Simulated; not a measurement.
RuSi₁₁O₂₄: geometry relaxation (part 1 of 3)

System: RuSi₁₁O₂₄ (defect cell, 36 atoms in the cell).
Method: DFT PBE, scalar-relativistic, plane waves, PAW, spin-polarised.

The structure derives from a Materials Project entry. It belongs to a series of runs on one base structure; here: Ru on a Si site (c), charge +0, atoms relaxed at the host's cell, started again with a moment of 2 μB.

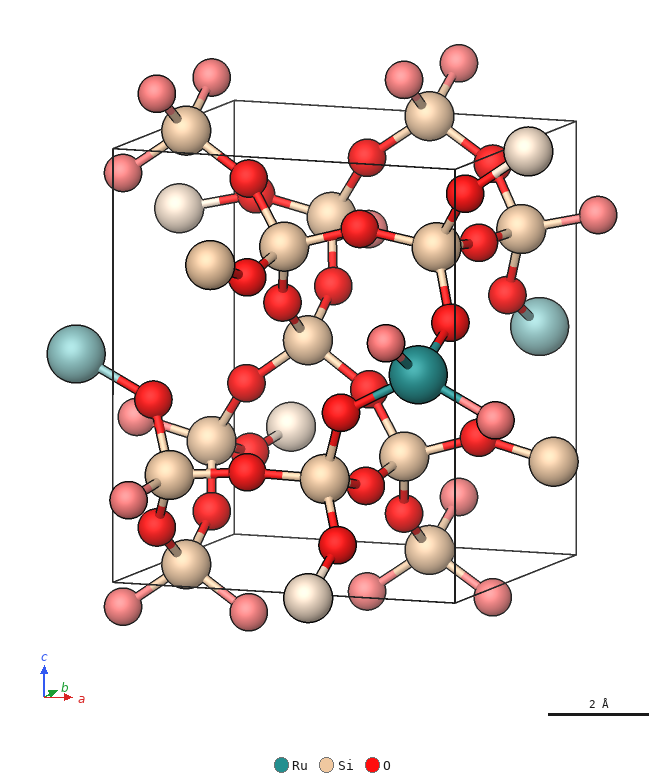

Fig. 1: The structure as given in the input (ball-and-stick view of the cell of the calculation, seen slightly off an axis; neighbours outside the cell are drawn fainter). An atom can appear more than once, as a periodic image. Near neighbours in the periodic cell (some may lie outside the picture): Ru has 4 O at 1.86 Å; Si has 4 O at 1.60 to 1.63 Å; O has 1 Ru at 1.86 Å and 1 Si at 1.63 Å; O has 2 Si at 1.60 to 1.63 Å.

### The input
```yaml
crystal:
  lattice:
    - [2.552689752, -4.4213883464, 5.5850507656]
    - [2.552689752, -4.4213883464, -5.5850507656]
    - [7.658069256, 4.4213883464, 0.0]
  atoms:
    - { symbol: Ru, position: [0.8333333333, 0.1666666667, 0.5], spin: 2.0 }
    - { symbol: Si, position: [0.3333333333, 0.6666666667, 0.5] }
    - { symbol: Si, position: [0.0708519462, 0.4041852796, 0.0] }
    - { symbol: Si, position: [0.5958147204, 0.9291480538, 0.0] }
    - { symbol: Si, position: [0.5423526259, 0.2163241325, 0.2404983685] }
    - { symbol: Si, position: [0.0392787891, 0.7016801713, 0.2497787791] }
    - { symbol: Si, position: [0.7836758675, 0.4576473741, 0.7595016315] }
    - { symbol: Si, position: [0.2983198287, 0.9607212109, 0.7502212209] }
    - { symbol: Si, position: [0.6273878775, 0.631653162, 0.2497787791] }
    - { symbol: Si, position: [0.1243140407, 0.1170092008, 0.2404983685] }
    - { symbol: Si, position: [0.8829907992, 0.8756859593, 0.7595016315] }
    - { symbol: Si, position: [0.368346838, 0.3726121225, 0.7502212209] }
    - { symbol: O, position: [0.6132582691, 0.1506447572, 0.4036759642] }
    - { symbol: O, position: [0.1580474834, 0.654651745, 0.3939795803] }
    - { symbol: O, position: [0.8944079139, 0.3808355303, 0.8965101598] }
    - { symbol: O, position: [0.417125691, 0.918080392, 0.8968472378] }
    - { symbol: O, position: [0.5847470587, 0.7504590243, 0.1031527622] }
    - { symbol: O, position: [0.047502197, 0.2277412472, 0.1034898402] }
    - { symbol: O, position: [0.8173114238, 0.9465916025, 0.5963240358] }
    - { symbol: O, position: [0.3213184117, 0.4913808167, 0.6060204197] }
    - { symbol: O, position: [0.3333333333, 0.1666666667, 0.2512893831] }
    - { symbol: O, position: [0.8333333333, 0.6666666667, 0.2993161848] }
    - { symbol: O, position: [0.5754787113, 0.4114336287, 0.7966552613] }
    - { symbol: O, position: [0.0911879554, 0.9218997046, 0.7966552613] }
    - { symbol: O, position: [0.6191644697, 0.1055920861, 0.1034898402] }
    - { symbol: O, position: [0.081919608, 0.582874309, 0.1031527622] }
    - { symbol: O, position: [0.8493552428, 0.3867417309, 0.5963240358] }
    - { symbol: O, position: [0.345348255, 0.8419525166, 0.6060204197] }
    - { symbol: O, position: [0.0534083975, 0.1826885762, 0.4036759642] }
    - { symbol: O, position: [0.5086191833, 0.6786815883, 0.3939795803] }
    - { symbol: O, position: [0.2495409757, 0.4152529413, 0.8968472378] }
    - { symbol: O, position: [0.7722587528, 0.952497803, 0.8965101598] }
    - { symbol: O, position: [0.5885663713, 0.4245212887, 0.2033447387] }
    - { symbol: O, position: [0.0781002954, 0.9088120446, 0.2033447387] }
    - { symbol: O, position: [0.8333333333, 0.6666666667, 0.7487106169] }
    - { symbol: O, position: [0.3333333333, 0.1666666667, 0.7006838152] }
  host:
    lattice:
      - [5.105379504, 0.0, 0.0]
      - [-2.552689752, 4.4213883464, 0.0]
      - [0.0, 0.0, 5.5850507656]
    atoms:
      - { symbol: Si, position: [0.0, 0.5, 0.6666666667] }
      - { symbol: Si, position: [0.5, 0.5, 0.3333333333] }
      - { symbol: Si, position: [0.5, 0.0, 0.0] }
      - { symbol: O, position: [0.7919802214, 0.5839604427, 0.5] }
      - { symbol: O, position: [0.2080197786, 0.7919802214, 0.8333333333] }
      - { symbol: O, position: [0.5839604427, 0.7919802214, 0.1666666667] }
      - { symbol: O, position: [0.2080197786, 0.4160395573, 0.5] }
      - { symbol: O, position: [0.7919802214, 0.2080197786, 0.8333333333] }
      - { symbol: O, position: [0.4160395573, 0.2080197786, 0.1666666667] }
basis:
  ecutwfc: 420
  xc_grid: 2
kpoints:
  mp_grid: { grid: [2, 2, 2], shift: [0.5, 0.5, 0.5] }
hamiltonian:
  xc: pbe
scf:
  occupations: { method: gaussian, width: 0.01 }
output:
  forces: true
  stress: false
  eigenvalues: true
  populations: true
  charged_corrections: { defect_position: [0.83333333, 0.16666667, 0.5] }
  write_density: true
  write_potential: true
  elf: true
  volumetric_format: npy
magnetization:
  spin_polarized: true
relax:
  adjacent_minimum: "off"
  f_tol: 0.025
  max_steps: 45
```

Launch command:
```bash
dft run input.yaml --threads 4 --pin off --max-ram 10240MiB --backend cpu --events-out ev --progress --plain --runs-dir out
```

### The program's output
```
Engine: dft, aarch64-unknown-linux-gnu
Pseudopotentials: kind: paw
Pseudopotential: Ru, paw, valence charge 16, recommended cutoff 420 eV (normal), Ru.paw
Pseudopotential: Si, paw, valence charge 4, recommended cutoff 420 eV (normal), Si.paw
Pseudopotential: O, paw, valence charge 6, recommended cutoff 420 eV (normal), O.paw
Functional definition: PBE
  parameter kappa = 0.804
  parameter beta = 0.06672455060314922
  exchange = pbe_x(kappa = kappa, mu = beta*pi^2/3)
  correlation = pbe_c(beta = beta)
Crystal: 36 atoms, lattice volume = 504.282 Å³
Basis set: ecut = 420 eV, 9827 PW (Γ), exchange–correlation on 108×108×120 points (8 copies of the dense FFT grid, shifted against one another)
Bands: 139, of which v1, the nominal top of the filled ones, is band 102 counted from 1 (101 counted from 0)
Symmetry: 4 space group operations
Space group: C222 (ITA 21), of the structure as read, at distance tolerance 8.0e-5 Å
Magnetic group: BNS 21.38 (UNI 136), of the structure as read, at distance tolerance 8.0e-5 Å
k-points: 2 of 8
Non-local potential: Ru, projectors of the file, l = 0: 3, l = 1: 2, l = 2: 2, l = 3: 1
Non-local potential: Si, projectors of the file, l = 0: 2, l = 1: 2, l = 2: 2
Non-local potential: O, projectors of the file, l = 0: 2, l = 1: 2, l = 2: 1
PAW form: soft (Blöchl's): semilocal exchange-correlation on the pseudo side does not see the compensation charge
PAW one-centre angular grid: Ru, 590 points (default); XC on 64 Gauss nodes
PAW one-centre angular grid: Si, 110 points (default); XC on 64 Gauss nodes
PAW one-centre angular grid: O, 110 points (default); XC on 64 Gauss nodes
Initial density: superposition of atomic densities (chi_scale 0.1, normalization cell, long waves kept (reshape's long-wave potential 0.27 eV rms))
Starting moments: Σ|m| = 2 μB on 1 of 36 sites
Initial wavefunctions: pseudopotential atomic-orbital guess
Functional: x = pbe(κ = 0.804, μ = 0.2195149727645171), c = pbe(β = 0.06672455060314922)
SCF iter   1: F=—  HF=-26540.901969 eV  |F-HF|=—  |Δ(HF+E_count)|=         —  Δρ=6.17e-2 (↑6.17e-2 ↓5.99e-2)  dr2=6.56e1  dr2_m=4.39e-1  M=2.000 μB ∫|m|=2.017 μB  β_m=0.30  ethr=3.10e-3  ⟨swp⟩=7.0  Hψ=2244  notcnv=0  defer=102
Mixer restart at iter 1: flushing history
preconditioner: auto → Resta (q_TF=auto, 2.346 Å⁻¹)  ε∞=2.9  [insulator: Δε(μ)=0.135 eV  Ē_g=16.990 eV  σ=0.010 eV  W_gap=1.00  n_scr=108 (ndim 8)  ℏωp=23.1 eV  f_vac=0.039  D(μ)=0.00/eV (n_scr^D=0)  ε∞_Penn≈2.9]
spin=Collinear: Resta preconditioning applied to the charge; magnetization (m = ρ↑ − ρ↓) channel mixes plain (no charge-response kernel on spin).
SCF iter   2: F=—  HF=-26525.379053 eV  |F-HF|=—  |Δ(HF+E_count)|=    1.55e1  Δρ=2.94e-2 (↑2.94e-2 ↓2.86e-2)  dr2=1.46e1  dr2_m=2.16e-1  M=2.000 μB ∫|m|=2.020 μB  β_m=0.42  ethr=3.10e-3  ⟨swp⟩=2.5  Hψ=1056  notcnv=0  defer=128
SCF iter   3: F=—  HF=-26522.337538 eV  |F-HF|=—  |Δ(HF+E_count)|=    3.04e0  Δρ=1.28e-2 (↑1.28e-2 ↓1.28e-2)  dr2=1.55e0  dr2_m=4.85e-2  M=2.000 μB ∫|m|=2.023 μB  β_m=0.66  ethr=3.10e-3  ⟨swp⟩=2.2  Hψ=930  notcnv=0  defer=128
SCF iter   4: F=—  HF=-26522.429821 eV  |F-HF|=—  |Δ(HF+E_count)|=   9.23e-2  Δρ=3.69e-3 (↑2.55e-3 ↓3.69e-3)  dr2=2.17e-1  dr2_m=2.78e-3  M=1.977 μB ∫|m|=2.007 μB  β_m=0.58  ethr=7.62e-4  ⟨swp⟩=3.0  Hψ=1065  notcnv=0  defer=125
SCF iter   5: F=—  HF=-26523.069226 eV  |F-HF|=—  |Δ(HF+E_count)|=         —  Δρ=2.06e-2 (↑1.96e-2 ↓2.06e-2)  dr2=5.27e-1  dr2_m=1.36e0  M=0.000 μB ∫|m|=0.159 μB  β_m=1.00  ethr=1.06e-4  ⟨swp⟩=3.0  Hψ=997  notcnv=0  defer=125
Mixer restart at iter 5: flushing history
SCF iter   6: F=—  HF=-26522.820723 eV  |F-HF|=—  |Δ(HF+E_count)|=   2.49e-1  Δρ=1.77e-3 (↑1.42e-3 ↓1.77e-3)  dr2=3.68e-2  dr2_m=3.60e-3  M=0.000 μB ∫|m|=0.025 μB  β_m=0.58  ethr=2.45e-5  ⟨swp⟩=3.5  Hψ=1490  notcnv=0  defer=132
SCF iter   7: F=—  HF=-26522.832106 eV  |F-HF|=—  |Δ(HF+E_count)|=   1.14e-2  Δρ=6.40e-4 (↑6.40e-4 ↓6.12e-4)  dr2=2.35e-3  dr2_m=8.66e-4  M=0.000 μB ∫|m|=0.013 μB  β_m=0.59  ethr=1.80e-5  ⟨swp⟩=3.0  Hψ=1033  notcnv=0  defer=132
SCF iter   8: F=—  HF=-26522.830929 eV  |F-HF|=—  |Δ(HF+E_count)|=   1.18e-3  Δρ=3.03e-4 (↑2.77e-4 ↓3.03e-4)  dr2=7.23e-4  dr2_m=2.13e-4  M=0.000 μB ∫|m|=0.007 μB  β_m=0.75  ethr=1.15e-6  ⟨swp⟩=2.0  Hψ=1022  notcnv=0  defer=132
SCF iter   9: F=—  HF=-26522.831719 eV  |F-HF|=—  |Δ(HF+E_count)|=   7.91e-4  Δρ=3.98e-5 (↑3.81e-5 ↓3.98e-5)  dr2=3.17e-5  dr2_m=6.51e-7  M=0.000 μB ∫|m|=0.000 μB  β_m=0.87  ethr=3.55e-7  ⟨swp⟩=2.0  Hψ=980  notcnv=0  defer=132
SCF iter  10: F=—  HF=-26522.831762 eV  |F-HF|=—  |Δ(HF+E_count)|=   4.27e-5  Δρ=2.98e-5 (↑2.91e-5 ↓2.98e-5)  dr2=1.41e-5  dr2_m=3.71e-8  M=0.000 μB ∫|m|=0.000 μB  β_m=0.74  ethr=1.55e-8  ⟨swp⟩=2.0  Hψ=904  notcnv=0  defer=132
SCF iter  11: F=-26522.831762 eV  HF=-26522.831762 eV  |F-HF|=2.44e-8  |Δ(HF+E_count)|=   1.82e-7  Δρ=7.12e-6 (↑7.12e-6 ↓7.05e-6)  dr2=7.26e-7  dr2_m=1.05e-8  M=0.000 μB ∫|m|=0.000 μB  ethr=6.91e-9  ⟨swp⟩=20.5  Hψ=5716  notcnv=0
WARN: the starting moments were not kept: the SCF closed with an absolute magnetisation of 7.9e-5 μB, where they sum to 2 μB in size (1 site). That is at most 0.1 of that sum. Measured as dr2_m measures the in/out step, that magnetisation stands 8.6e-10 eV from none, at or under the dr2_threshold of 1.6e-5 eV: it is no larger than a step whose dr2_m would equal this threshold. The system may hold no moment; this SCF shows only that its start led to no more than that. To try another start: raise the starting moments (crystal.atoms[].spin, magnetization.per_species, magnetization.initial_magnetization, or on a non-collinear deck that types none of these the spinor_matrix: blocks that start its atoms; where the total moment is fixed, keep their sum and leave initial_magnetization as it is; typed ones take the place of any that the run laid by itself, positive ones on a crystal's lanthanoids without a Hubbard term where scf.initial_density.shell_occupations: [] is typed) or, if the notice of its spin-set hold's release reads "site moments contracting" or "site moments show no strong build", lengthen the hold (scf.mixing.spin_hold: { on: { confirm: 4 } }). Each may lead to a state that holds a moment. A second SCF, from the converged charge density, with the starting moments and any scf.initial_density.shell_occupations laid on it anew, would have followed, and was not run: the deck does not ask for one (magnetization.retry_lost_moments is false, the default). To let it run, set magnetization.retry_lost_moments: true and run the deck again, where that key's refused combinations let it; where memory then withholds it, that run's warning says so.
SCF 1 converged in 11 iterations: F = -26522.831762 eV  dr2 = 7.26e-7
  greatest PAW one-centre occupation: 0.998 electrons in one spin orbital (limit 2), on the Ru atom at site 0 (counted from 0), in its partial waves of l = 0
relax step   1: F+E_penalty+E_count = -26522.83176193 eV  Δ(F+E_penalty+E_count) = +0.000e0 eV  max|allowed force component| = 4.866e-3 eV/Å  Δτ_max = 0.0000 Å  (11 SCF iters, dr2 threshold 1.56e-5 eV, accepted)
Initial density: handed on by an earlier stage of this run
Starting moments: Σ|m| = 2 μB on 1 of 36 sites; this step starts from the density that it was given
Initial wavefunctions: those handed on with the density
iter 1 solved again at ethr=2.53e-10 eV; its pass at ethr=3.10e-3 eV (dr2=5.16e-7 eV) is discarded
SCF iter   1: F=—  HF=-26522.831762 eV  |F-HF|=—  |Δ(HF+E_count)|=         —  Δρ=6.25e-6 (↑5.95e-6 ↓6.25e-6)  dr2=5.16e-7  dr2_m=1.15e-8  M=0.000 μB ∫|m|=0.000 μB  β_m=0.65  ethr=2.53e-10  ⟨swp⟩=1.0  Hψ=1312  notcnv=0
preconditioner: auto → Resta (q_TF=auto, 2.346 Å⁻¹)  ε∞=3.1  [insulator: Δε(μ)=0.757 eV  Ē_g=15.878 eV  σ=0.010 eV  W_gap=1.00  n_scr=108 (ndim 8)  ℏωp=23.1 eV  f_vac=0.189  D(μ)=0.00/eV (n_scr^D=0)  ε∞_Penn≈3.1]
spin=Collinear: Resta preconditioning applied to the charge; magnetization (m = ρ↑ − ρ↓) channel mixes plain (no charge-response kernel on spin).
SCF iter   2: F=—  HF=-26522.831762 eV  |F-HF|=—  |Δ(HF+E_count)|=   2.93e-7  Δρ=2.87e-6 (↑2.87e-6 ↓2.61e-6)  dr2=1.46e-7  dr2_m=2.43e-9  M=0.000 μB ∫|m|=0.000 μB  β_m=0.49  ethr=2.53e-10  ⟨swp⟩=2.0  Hψ=850  notcnv=0
SCF iter   3: F=—  HF=-26522.831762 eV  |F-HF|=—  |Δ(HF+E_count)|=   7.80e-8  Δρ=1.47e-6 (↑1.47e-6 ↓1.38e-6)  dr2=4.78e-8  dr2_m=9.98e-10  M=0.000 μB ∫|m|=0.000 μB  β_m=0.66  ethr=7.13e-11  ⟨swp⟩=2.0  Hψ=802  notcnv=0
SCF iter   4: F=-26522.831762 eV  HF=-26522.831762 eV  |F-HF|=2.38e-8  |Δ(HF+E_count)|=   1.30e-7  Δρ=1.14e-6 (↑1.14e-6 ↓1.10e-6)  dr2=4.06e-8  dr2_m=1.90e-11  M=0.000 μB ∫|m|=0.000 μB  ethr=2.34e-11  ⟨swp⟩=7.0  Hψ=3568  notcnv=0
the starting moments were not kept: the SCF closed with an absolute magnetisation of 3.9e-6 μB, where they sum to 2 μB in size (1 site). That is at most 0.1 of that sum. Measured as dr2_m measures the in/out step, that magnetisation stands 1.8e-12 eV from none, at or under the dr2_threshold of 1.0e-7 eV: it is no larger than a step whose dr2_m would equal this threshold.
SCF 2 converged in 4 iterations: F = -26522.831762 eV  dr2 = 4.06e-8
relax step   2: F+E_penalty+E_count = -26522.83176227 eV  Δ(F+E_penalty+E_count) = -3.464e-7 eV  max|allowed force component| = 4.833e-3 eV/Å  Δτ_max = 0.0000 Å  (4 SCF iters, accepted)
```

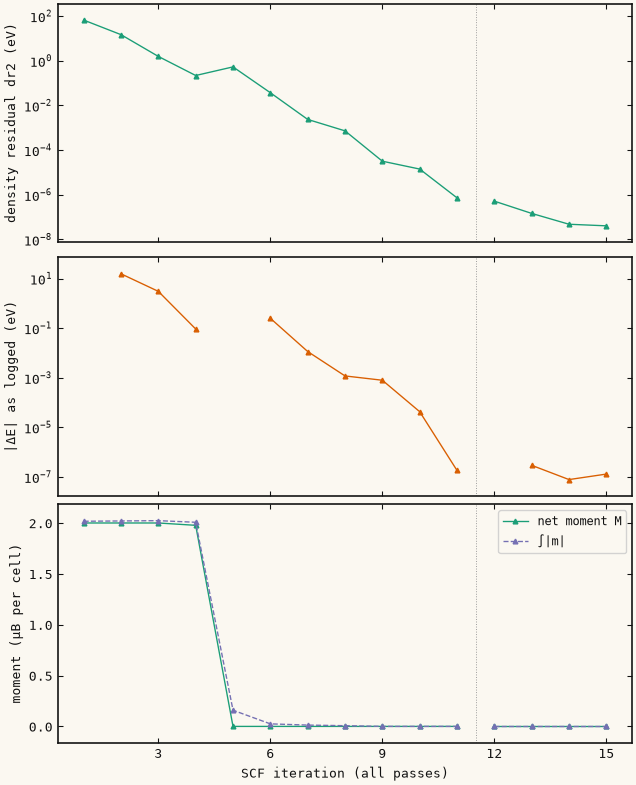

Fig. 2: Convergence of the self-consistent field: density residual dr2, size of the energy change and magnetic moment against the SCF iteration. The dotted lines part the SCF passes of the relaxation: geometry steps, rejected trials and re-solves on a re-selected basis. The passes take 11 and 4 iterations. The net moment goes from 2.0 to 0.0 μB per cell, and ∫|m| falls to zero.

Cost: the PBE relaxation behind this (36 atoms in its input) needed 28 s on 4 threads of Arm Neoverse V2, with a peak memory of 1.6 GiB. The machine was shared, so the time is rough. The program was a development build.
